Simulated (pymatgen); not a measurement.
# Bi₂O₃ seen with X-rays and with neutrons

Bi₂O₃ in the hexagonal space group P6₃mc; a = 7.671 Å and c = 5.926 Å (computed by DFT). The two patterns below are simulations from the same structure, for Cu Kα radiation (1.5418 Å) and neutrons of 1.594 Å (without magnetic scattering). The axis Q = 4π sin θ/λ doesn’t depend on the wavelength, so lines of the same planes stand at the same place.

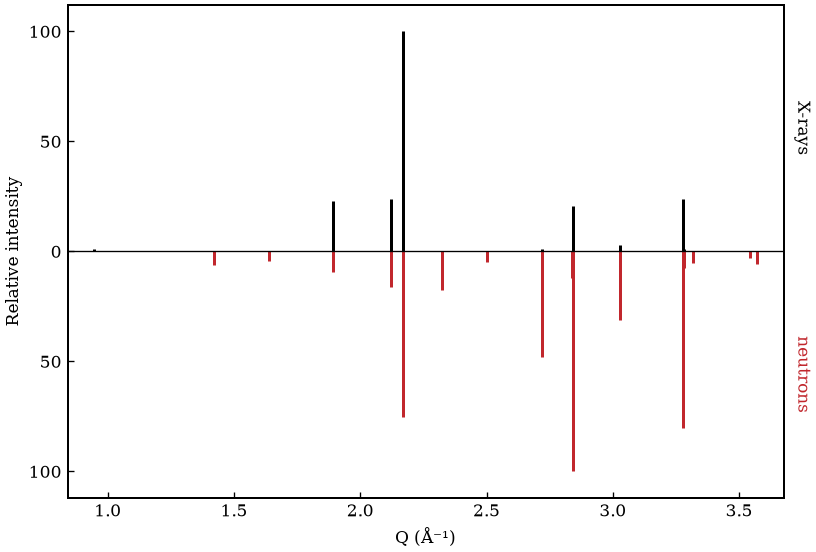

In the range that both cover, (201) (d = 2.897 Å) is the strongest line with X-rays and (202) (d = 2.211 Å) with neutrons. (202) goes from 21 % with X-rays to 100 % with neutrons. X-rays scatter from electrons, so Bi with 83 of them outweighs O with 8, and the atoms' scattering falls off towards high Q. Neutrons scatter from nuclei, without such a fall-off, and with scattering lengths that have nothing to do with the number of electrons: 8.5 fm for Bi and 5.8 fm for O. The X-ray pattern was computed with the atoms at rest, the neutron pattern with B factors of 0.3 to 0.6 Å². Both patterns are scaled to their strongest line in the range shown; lines under about 2 % are missing. Whether Bi₂O₃ takes this structure at room conditions isn't tested here.

Measured cost of the runs behind these results (pymatgen, Bi2O3), all on 1 thread of Arm Neoverse V2, shared host:

| run | wall time |
| --- | --- |
| X-ray powder pattern | 1.3 s |
| neutron powder pattern | 1.3 s |
